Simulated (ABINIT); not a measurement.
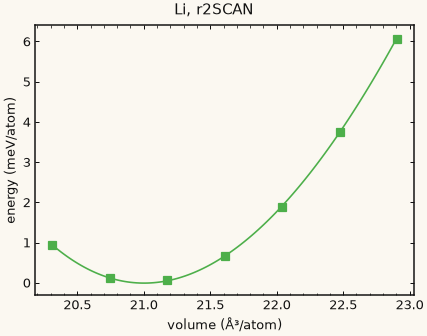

Plotted: energy against volume for Li, space group Im-3m (No. 229).

Starting cell:
```
Li
1.0
    -1.75465    1.75465    1.75465
     1.75465   -1.75465    1.75465
     1.75465    1.75465   -1.75465
Li
1
Direct
  0.00000 0.00000 0.00000
```

Method: plane-wave DFT, no spin polarisation; energies at scaled volumes of the given cell, shape and fractions fixed, counted from the fit's minimum, third-order Birch-Murnaghan fit (ABINIT 10.8.3). Level: r2SCAN.

- k mesh: 11×11×11
- occupations: Fermi–Dirac
- smearing width: 0.05 eV
- potentials: JTH PAW LDA v2.0
- wave cutoff: 489.8 eV
- program settings: ecut fine grid 979.61 eV

From this curve and the settings, what does the calculation give for the pressure at the same points?

The pressure falls from 0.14 GPa at volume 20.31 Å³/atom to −1.24 GPa at 22.91 Å³/atom, and changes sign near 20.53 Å³/atom.

| volume (Å³/atom) | pressure (GPa) |
| --- | --- |
| 20.31 | 0.14 |
| 20.74 | −0.14 |
| 21.18 | −0.40 |
| 21.61 | −0.64 |
| 22.04 | −0.86 |
| 22.47 | −1.06 |
| 22.91 | −1.24 |

Note: pressures at fixed basis lie under the slope of the energies.

The r2SCAN equation of state behind this took 90 s (wall time) on one thread of Arm Neoverse V1. Command: `abinit run.abi > log 2>&1`. The host was shared, so the time is rough.
